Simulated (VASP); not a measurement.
# YSi: electron bands

YSi (space group Cmcm, No. 63); a = 4.231 Å, b = 10.447 Å and c = 3.813 Å. These bands were computed with PBEsol in VASP (7 × 7 × 7 k-points). Zero is the Fermi level.

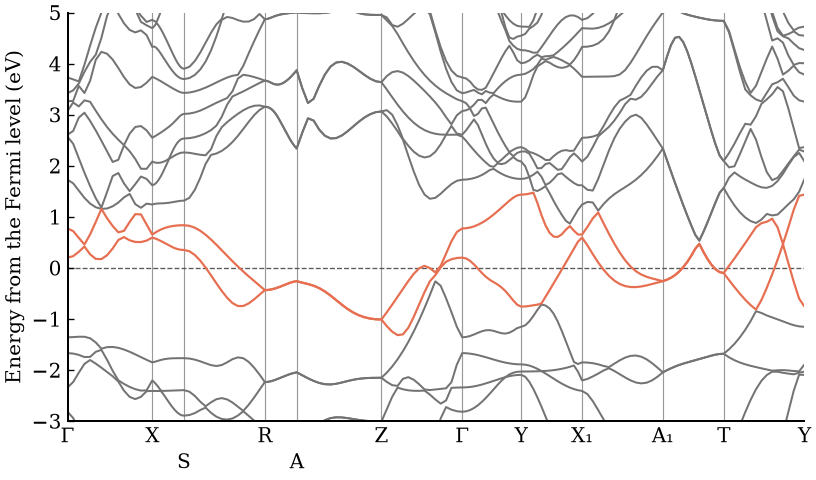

There is no gap: two bands pass through the Fermi level on the path. The lowest of them runs from −1.32 eV between Z and Γ (about 20 % of the way from Z) to 0.60 eV between X and Γ (about 33 % of the way from X). Another, higher up, runs from −1.01 eV at Z to 1.48 eV between Y and X₁ (about 20 % of the way from Y).

Run time: 89 s on 4 MPI ranks of AMD EPYC 7R43 (Zen 3), shared host (VASP, SCF and bands, PBEsol, YSi, 4 atoms, k-mesh 7×7×7, cutoff 400 eV).
